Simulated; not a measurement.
# YAl2Pd5: relaxation and properties, part 2 of 2

Aim: for YAl2Pd5, relax cell and atoms and see whether it has a gap, which orbitals make up the states near it and how charge is shared.

DFT PBEsol, scalar-relativistic, plane waves, PAW.

## 4. Electronic structure at the relaxed geometry

input.yaml reads:

```yaml
crystal:
  lattice:
    - [-2.0431191341, 2.0431191341, 7.3797229925]
    - [2.0431191341, -2.0431191341, 7.3797229925]
    - [2.0431191341, 2.0431191341, -7.3797229925]
  atoms:
    - { symbol: "Y", position: [0.0, 0.0, 0.0] }
    - { symbol: Al, position: [0.7469170768, 0.7469170768, 0.0] }
    - { symbol: Al, position: [0.2530829232, 0.2530829232, 0.0] }
    - { symbol: Pd, position: [0.5, 0.5, 0.0] }
    - { symbol: Pd, position: [0.8562692796, 0.3562692796, 0.5] }
    - { symbol: Pd, position: [0.3562692796, 0.8562692796, 0.5] }
    - { symbol: Pd, position: [0.1437307204, 0.6437307204, 0.5] }
    - { symbol: Pd, position: [0.6437307204, 0.1437307204, 0.5] }
basis:
  ecutwfc: 420
kpoints:
  mp_grid: { grid: [12, 12, 12] }
  band_path:
    path:
      - [[0.0, 0.0, 0.0], [0.0, 0.0, 0.5], [0.25, 0.25, 0.25], [0.0, 0.5, 0.0], [0.0, 0.0, 0.0], [0.5, 0.5, -0.5], [0.26916228, 0.73083772, -0.26916228]]
      - [[-0.26916228, 0.26916228, 0.26916228], [0.0, 0.0, 0.0]]
      - [[0.0, 0.0, 0.5], [-0.03832457, 0.03832457, 0.5]]
      - [[0.5, 0.5, -0.03832457], [0.5, 0.5, -0.5]]
    npoints: 14
hamiltonian:
  xc: pbesol
scf:
  occupations: { method: gaussian, width: 0.1 }
  n_extra_bands: 20
output:
  forces: true
  stress: true
  eigenvalues: true
  populations: true
  dos: { projected: true, de: 0.02, nscf_kmesh: { grid: [18, 18, 18] } }
  bader: true
  write_density: true
  write_potential: true
  elf: true
  volumetric_format: npy
```

Command:

```sh
$ dft run input.yaml --threads 2 --pin off --max-ram 5120MiB --backend cpu --events-out ev --progress --plain --runs-dir out
```

Log:

```text
Warning: RAYON_NUM_THREADS=2 ignored (pool sized by the plan → 2); use --threads N
basis.fft_grid_basis auto: the FFT boxes are laid along the combinations [[1, -1, 0], [0, 1, 0], [1, 0, 1]] of the cell's own vectors, 5.779, 7.925 and 4.086 Å long. The dense box has 40×54×30 points. Along the cell's own vectors, as sized, it would have 54×54×54, 2.43 times as many. Of the 16 symmetry operations that the crystal satisfies within crystal.symmetry.tolerance (time reversal apart; of a slab, those that keep its plane) the dense box along the cell's own vectors carries 16, and the one as laid loses 14 of those. basis.fft_grid_basis: typed keeps the cell's own vectors: state it where this run's energies or levels are differenced outside the engine with another run's, or held beside a run that keeps those vectors. Those combinations have planes normal to reciprocal vector 3, as the cell's own vectors have. Each planar average written beside output.write_density, output.write_potential has a row for each plane of the box: 30. The volumetric files lie along those combinations, not along the cell's own vectors: a cube or XSF file states them, and fields.json those of NumPy files.
scf.n_extra_bands = 20 over 54 filled bands (N_el = 107.0): the run solves 74 bands
Engine: dft, x86_64-unknown-linux-gnu
Pseudopotentials: kind: paw
Pseudopotential: Y, paw, valence charge 11, recommended cutoff 420 eV (normal), Y.paw
Pseudopotential: Al, paw, valence charge 3, recommended cutoff 420 eV (normal), Al.paw
Pseudopotential: Pd, paw, valence charge 18, recommended cutoff 420 eV (normal), Pd.paw
Functional definition: PBEsol
  exchange = pbesol_x
  correlation = pbesol_c
Crystal: 8 atoms, lattice volume = 123.222 Å³
Basis set: ecut = 420 eV, 2397 PW (Γ), FFT grids on a1−a2, a2, a1+a3, exchange–correlation on 80×108×60 points (8 copies of the dense FFT grid, shifted against one another)
Bands: 74, of which v1, the nominal top of the filled ones, is band 54 counted from 1 (53 counted from 0)
Symmetry: 16 space group operations
Space group: I4/mmm (ITA 139), of the structure as read, at distance tolerance 5.0e-5 Å
k-points: 163 of 1728
Non-local potential: Y, projectors of the file, l = 0: 3, l = 1: 2, l = 2: 2, l = 3: 1
Non-local potential: Al, projectors of the file, l = 0: 2, l = 1: 2, l = 2: 1
Non-local potential: Pd, projectors of the file, l = 0: 2, l = 1: 2, l = 2: 2, l = 3: 1
PAW form: soft (Blöchl's): semilocal exchange-correlation on the pseudo side does not see the compensation charge
PAW frozen core: Y, regenerated for the run's functional, and the local potential with it (the file was generated under x = pbe(κ = 0.804, μ = 0.2195149727645171), c = pbe(β = 0.06672455060314922))
PAW frozen core: Al, regenerated for the run's functional, and the local potential with it (the file was generated under x = pbe(κ = 0.804, μ = 0.2195149727645171), c = pbe(β = 0.06672455060314922))
PAW frozen core: Pd, regenerated for the run's functional, and the local potential with it (the file was generated under x = pbe(κ = 0.804, μ = 0.2195149727645171), c = pbe(β = 0.06672455060314922))
PAW one-centre angular grid: Y, 590 points (default); XC on 64 Gauss nodes
PAW one-centre angular grid: Al, 110 points (default); XC on 64 Gauss nodes
PAW one-centre angular grid: Pd, 590 points (default); XC on 64 Gauss nodes
Initial density: superposition of atomic densities (neutral atoms: chi_scale 0, normalization atom), corrected by the library's trained network
Initial wavefunctions: pseudopotential atomic-orbital guess
Functional: x = pbesol(κ = 0.804, μ = 0.12345679012345678), c = pbesol(β = 0.046)
SCF iter   1: F=—  HF=-39385.097817 eV  |F-HF|=—  |Δ(HF+E_count)|=         —  Δρ=1.21e-2  dr2=3.12e-1  ethr=1.77e-3  ⟨swp⟩=5.2  Hψ=46313  notcnv=0  defer=762
preconditioner: auto → Kerker (q_TF=auto, 2.665 Å⁻¹)  [metal: Δε(μ)=0.004 eV  Ē_g=11.367 eV  σ=0.100 eV  W_gap=0.03  n_scr=42 (ndim 8)  ℏωp=27.0 eV  f_vac=0.000  D(μ)=1.80/eV (n_scr^D=10)]
SCF iter   2: F=—  HF=-39385.058638 eV  |F-HF|=—  |Δ(HF+E_count)|=   3.92e-2  Δρ=4.83e-3  dr2=8.46e-2  ethr=2.92e-4  ⟨swp⟩=1.0  Hψ=14018  notcnv=0  defer=996
SCF iter   3: F=—  HF=-39385.046809 eV  |F-HF|=—  |Δ(HF+E_count)|=   1.18e-2  Δρ=1.19e-3  dr2=1.14e-2  ethr=7.91e-5  ⟨swp⟩=1.5  Hψ=10489  notcnv=0  defer=996
SCF iter   4: F=—  HF=-39385.045077 eV  |F-HF|=—  |Δ(HF+E_count)|=   1.73e-3  Δρ=3.79e-4  dr2=6.23e-4  ethr=1.07e-5  ⟨swp⟩=2.0  Hψ=11354  notcnv=0  defer=996
SCF iter   5: F=—  HF=-39385.044966 eV  |F-HF|=—  |Δ(HF+E_count)|=   1.11e-4  Δρ=8.56e-5  dr2=1.12e-5  ethr=5.82e-7  ⟨swp⟩=2.0  Hψ=13579  notcnv=0  defer=996
SCF iter   6: F=—  HF=-39385.044947 eV  |F-HF|=—  |Δ(HF+E_count)|=   1.94e-5  Δρ=2.33e-5  dr2=8.47e-7  ethr=1.05e-8  ⟨swp⟩=2.0  Hψ=15705  notcnv=0  defer=1156
SCF iter   7: F=-39385.044947 eV  HF=-39385.044947 eV  |F-HF|=7.42e-8  |Δ(HF+E_count)|=   1.40e-7  Δρ=8.75e-6  dr2=9.27e-8  ethr=9.35e-11  ⟨swp⟩=14.1  Hψ=85790  notcnv=0
SCF 1 converged in 7 iterations: F = -39385.044947 eV  dr2 = 9.27e-8
NSCF: frozen V_eff on 130 k-points
NSCF: frozen V_eff on 480 k-points
SCF converged after 7 iterations
Free energy (F): -39385.044947 eV
Harris-Foulkes:  -39385.044947 eV  (|F-HF|=7.42e-8)
Internal energy: -39385.036231 eV  (E = F + TS)
E sigma→0 (E₀):  -39385.040589 eV
Entropy (-TS):   -0.008716 eV (-1.089 meV/atom)
Fermi energy:    16.895436 eV
--- Per-component energies (eV) ---
  E_band       = -977.712561
  E_kinetic    = 2934.207531
  E_local      = -11547.421603  (includes V_loc(G=0)·N_el)
  E_nonlocal   = 1163.697579
  E_hartree    = 4753.927022
  E_xc         = -1097.195093
  E_vxc        = -1323.260259  (∫ρ·V_xc dr)
  E_paw        = -22108.177104  (= ΣΔE_a)
  E_vpaw       = -1712.777846  (= ΣTr[D̂ρ^β])
  E_aug_tail   = 0.000977  (compensation charges beyond the density's cutoff)
  E_ewald      = -13485.775211
  E_core_change = 1.699671  (= ΣΔE_core)
  E_smearing   = -0.008716  (= −TS)
  E_closure    = 0.000000  (closes the sum)
  Σ components = -39385.044947   (vs F -39385.044947, Δ=0.00e0)
--- Forces (eV/Å), atoms counted from 1 ---
  atom   1  Y      0.00000000    -0.00000000     0.00000000
  atom   2  Al    -0.00000000    -0.00000000    -0.00105622
  atom   3  Al     0.00000000     0.00000000     0.00105622
  atom   4  Pd    -0.00000000     0.00000000     0.00000000
  atom   5  Pd     0.00000000    -0.00000000    -0.00016367
  atom   6  Pd     0.00000000     0.00000000    -0.00016367
  atom   7  Pd     0.00000000    -0.00000000     0.00016367
  atom   8  Pd     0.00000000     0.00000000     0.00016367
  max |Σ_I F_I| component: 5.20e-18 eV/Å
--- Stress (GPa, compression-positive) ---
        0.000210       0.000000       0.000000
        0.000000       0.000210       0.000000
        0.000000       0.000000       0.004007
  P = ⅓ Tr σ = 0.0015 GPa (0.015 kbar)
--- Band table (eV; the first three rows and the last of 163) ---
  k-point 0: bands = ["-67.9074", "-67.9058", "-67.8883", "-67.8869", "-67.3664", "-33.7134", "-33.7134", "-33.7121", "-33.7121", "-33.7035", "-33.6773", "-33.6760", "-33.6497", "-33.5856", "-33.5856", "-33.5826", "-33.5826", "-33.1767", "-33.1767", "-33.0138", "-25.0554", "-5.1978", "-5.1391", "-5.1391", "7.2953", "10.7772", "11.0813", "11.3044", "11.4601", "11.4601", "11.7333", "11.8690", "12.1386", "12.2697", "12.3159", "13.1818", "13.1818", "13.2231", "13.6769", "13.8559", "13.8559", "13.9325", "13.9325", "14.5107", "14.5107", "14.8385", "14.8589", "14.9442", "15.0215", "15.4982", "15.8692", "15.8859", "17.6718", "17.6718", "19.6994", "19.8498", "19.9272", "19.9272", "20.0355", "20.1938", "20.3955", "21.8873", "21.8873", "22.2540", "24.5895", "24.5895", "24.6999", "25.0802", "25.1255", "26.1186", "26.1186", "27.0806", "27.2791", "27.3724"]
  k-point 1: bands = ["-67.9068", "-67.9051", "-67.8890", "-67.8875", "-67.3664", "-33.7148", "-33.7133", "-33.7051", "-33.7037", "-33.7028", "-33.6768", "-33.6762", "-33.6507", "-33.5942", "-33.5914", "-33.5845", "-33.5815", "-33.1769", "-33.1767", "-33.0137", "-25.0544", "-5.1965", "-5.1510", "-5.1451", "7.4192", "10.8863", "10.9768", "11.3970", "11.5234", "11.6326", "11.8141", "11.9397", "12.1728", "12.3356", "12.4090", "13.0515", "13.1267", "13.2580", "13.6552", "13.8021", "13.8843", "13.9365", "13.9887", "14.4195", "14.4444", "14.8388", "14.8651", "14.9284", "14.9491", "15.4049", "15.6388", "15.7291", "17.4106", "17.5358", "19.0964", "19.2365", "20.0491", "20.1266", "20.3398", "20.4989", "20.8009", "21.9624", "22.0608", "22.0872", "23.2974", "24.7485", "24.8190", "25.2376", "25.8524", "25.9441", "26.2302", "26.4358", "27.1289", "27.8517"]
  k-point 2: bands = ["-67.9050", "-67.9034", "-67.8907", "-67.8892", "-67.3664", "-33.7187", "-33.7168", "-33.7007", "-33.6826", "-33.6810", "-33.6790", "-33.6733", "-33.6536", "-33.6173", "-33.6153", "-33.5813", "-33.5785", "-33.1772", "-33.1767", "-33.0134", "-25.0521", "-5.1930", "-5.1789", "-5.1614", "7.7779", "10.7317", "11.2535", "11.6615", "11.6664", "11.9745", "11.9836", "12.0659", "12.2605", "12.5619", "12.6690", "12.6978", "12.9771", "13.4722", "13.6578", "13.7884", "13.8687", "13.9459", "14.0612", "14.1969", "14.3183", "14.6551", "14.6729", "14.7423", "14.8399", "15.1217", "15.4593", "15.5181", "16.9543", "17.2889", "18.1838", "18.5701", "19.8170", "20.1683", "20.1944", "20.8853", "21.4119", "21.8067", "21.8429", "22.6629", "22.9710", "25.0174", "25.0896", "25.2721", "25.5337", "25.6848", "26.4864", "26.6808", "27.0066", "27.2822"]
  k-point 162: bands = ["-67.9073", "-67.9059", "-67.8883", "-67.8869", "-67.3664", "-33.7145", "-33.7145", "-33.7110", "-33.7110", "-33.7059", "-33.6764", "-33.6747", "-33.6493", "-33.5844", "-33.5844", "-33.5838", "-33.5838", "-33.1767", "-33.1767", "-33.0140", "-25.0554", "-5.1983", "-5.1391", "-5.1391", "7.4561", "10.1142", "10.8180", "11.6344", "11.7001", "11.7001", "11.8990", "11.9439", "12.0400", "12.0604", "12.1299", "12.4353", "12.4353", "13.7202", "13.7444", "13.7444", "14.2170", "14.4227", "14.4227", "14.8684", "14.8874", "14.9687", "15.0110", "15.0246", "15.0246", "15.8686", "15.8865", "16.5948", "17.2735", "17.2735", "17.3704", "19.2682", "19.2682", "19.4173", "19.9861", "20.3393", "20.9253", "22.2896", "23.5448", "23.5448", "24.2043", "24.2043", "24.4587", "24.6306", "25.0052", "25.5810", "25.5810", "27.7618", "27.7629", "27.9130"]
--- Löwdin populations: 8 sites ---
  site symbol       q [e]
     0      Y     11.6852
     1     Al      3.7079
     2     Al      3.7079
     3     Pd     17.3556
     4     Pd     17.3563
     5     Pd     17.3563
     6     Pd     17.3563
     7     Pd     17.3563
  spilling = 0.010452 (of n_electrons = 107.000000)
--- Bader charges: 8 sites ---
  site symbol  charge [e]  shift [e]
     0      Y      1.6373     0.0000
     1     Al      1.8874     0.0003
     2     Al      1.8874     0.0003
     3     Pd     -0.6049     0.0000
     4     Pd     -1.2018     0.0002
     5     Pd     -1.2018     0.0002
     6     Pd     -1.2018     0.0002
     7     Pd     -1.2018     0.0002
  estimated error of the sums over rays = 4.9e-4 e
```

Run time: 5.9 min. Hardware: 2 threads of Intel Xeon at 2.50GHz (Skylake/Cascade Lake), shared host; peak memory 2.4 GiB.

Per atom:

```
atom  Löwdin electrons  Bader charge (e)  Bader volume (Å³)
  Y1             11.69             +1.64               13.6
 Al2              3.71             +1.89                5.9
 Al3              3.71             +1.89                5.9
 Pd4             17.36             -0.60               19.0
 Pd5             17.36             -1.20               19.7
 Pd6             17.36             -1.20               19.7
 Pd7             17.36             -1.20               19.7
 Pd8             17.36             -1.20               19.7
```

The Löwdin counts miss 1.12 of the 107 electrons, which the atomic orbitals do not span, so they are no charges.

From bands.tsv, the levels nearest the Fermi level at the path's corners, in eV from the Fermi level:

```
point  band 51  band 52  band 53  band 54  band 55  band 56  band 57  band 58
    Γ    -1.03    -1.01     0.78     0.78     2.80     2.95     3.03     3.03
    X    -1.71    -1.38    -0.85    -0.75    -0.32     1.12     1.17     1.89
    P    -1.71    -1.38    -1.16    -0.47    -0.47     1.14     1.14     2.06
    N    -2.05    -1.54    -0.89    -0.39     1.62     1.85     2.23     2.83
    Γ    -1.03    -1.01     0.78     0.78     2.80     2.95     3.03     3.03
    M    -1.01    -0.30     0.38     0.38     0.47     2.37     2.37     2.52
    S    -1.96    -1.54    -1.08    -0.09     1.85     1.90     1.90     2.85
   S0    -1.96    -1.54    -1.08    -0.09     1.85     1.90     1.90     2.85
    Γ    -1.03    -1.01     0.78     0.78     2.80     2.95     3.03     3.03
    X    -1.71    -1.38    -0.85    -0.75    -0.32     1.12     1.17     1.89
    R    -1.77    -1.37    -0.83    -0.69    -0.20     1.17     1.17     1.89
    G    -1.77    -1.37    -0.83    -0.69    -0.20     1.17     1.17     1.89
    M    -1.01    -0.30     0.38     0.38     0.47     2.37     2.37     2.52
```

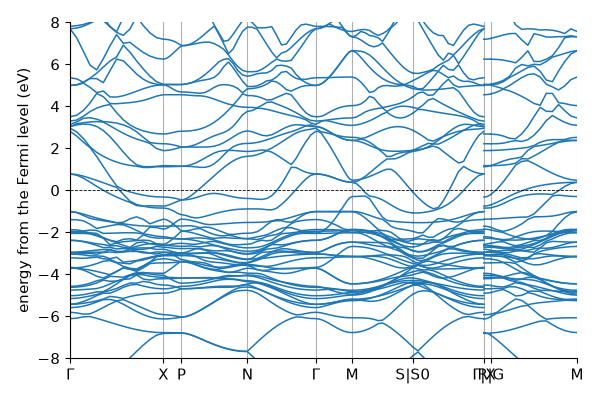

Bands along the path. Deeper bands lie below the window drawn.

States per cell in windows of 1 eV, from dos.tsv and pdos.tsv (zero at the Fermi level):

```
from  to  total  Y 4d  Al 3p  Pd 4d
  -8  -7   1.16  0.02   0.39   0.30
  -7  -6   1.80  0.02   0.41   0.89
  -6  -5   4.05  0.11   1.11   2.52
  -5  -4  13.42  0.57   0.71  11.36
  -4  -3  12.87  0.33   0.41  11.75
  -3  -2  15.35  0.52   0.52  13.75
  -2  -1   6.18  0.28   0.46   4.99
  -1   0   2.91  0.47   0.77   1.12
   0   1   1.80  0.24   0.62   0.61
   1   2   3.55  1.12   0.54   0.61
   2   3   4.74  2.46   0.42   0.74
   3   4   2.58  0.96   0.42   0.29
   4   5   3.67  1.41   0.61   0.28
   5   6   3.95  0.65   0.64   0.20
```

Below -8 eV lie 49 or so more states.

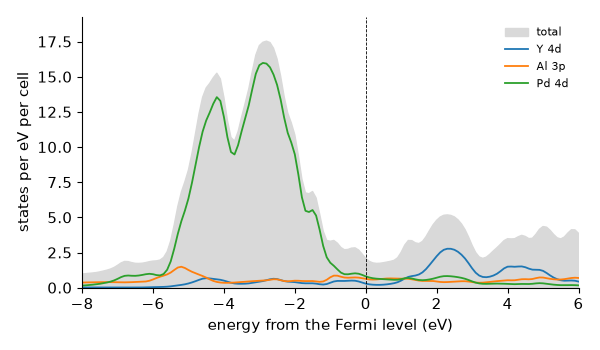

Total and projected density of states, smoothed over about 0.40 eV.

Axes a, b and c in the maps are those of this run's conventional cell (a, b, c = 4.086, 4.086, 14.759 Å).

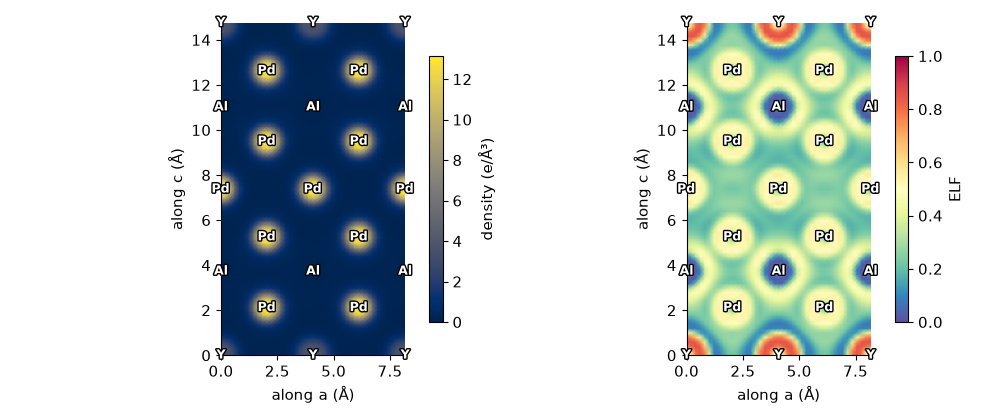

Density (left) and ELF (right) in a lattice plane of the grid's cell (edges 4.09 and 14.76 Å, at 0.000 of the third edge), which holds Y and Al and Pd. Only atoms in the plane are labelled. Both are smooth fields of the valence electrons: close to the nuclei they are not physical.

Outside the cores ELF peaks at 0.52 on the Al–Pd line, 1.0 Å from Al.

## 5. Results

The summary covers parts 1 to 2. Changes of volume or cell count from the first structure of part 1.

```
                                                               quantity                                                                       value
                                            relaxed cell (conventional)  a = 4.086 Å, b = 4.086 Å, c = 14.759 Å, α = 90.00°, β = 90.00°, γ = 90.00°
                                                   space group (0.01 Å)                                                            I4/mmm (No. 139)
                                                                 volume                                                               15.40 Å³/atom
formation energy (elements from runs with the same settings, not shown)                                                               -0.95 eV/atom
                                                                    gap                                                                none (metal)
                                              states at the Fermi level                                                        1.89 per eV per cell
                                                          Bader charges                                      Y +1.64, Al +1.89, Pd -1.20 to -0.60 e
```

**Reading.** The relaxed volume is 2.1 % smaller than at the start. A measured lattice constant a of YAl2Pd5 is 4.1214 Å (powder; “Giant Uniaxial Anisotropy in the Magnetic and Transport Properties of CePd5Al2”, 2008, arxiv:0803.1078); the calculated 4.086 Å misses it by -0.9 %. A measured lattice constant c of YAl2Pd5 is 14.822 Å (powder; “Giant Uniaxial Anisotropy in the Magnetic and Transport Properties of CePd5Al2”, 2008, arxiv:0803.1078); the calculated 14.759 Å misses it by -0.4 %. That is the cell relaxed with PBEsol, without thermal expansion or zero-point motion. Bands cross the Fermi level: a metal at this level of theory. Of the projected weight within 0.25 eV of the Fermi level, the largest part is Pd 4d (43 %) and Al 3p (33 %). Charge transfer between the atoms is strong (Bader charges up to 1.9 e).
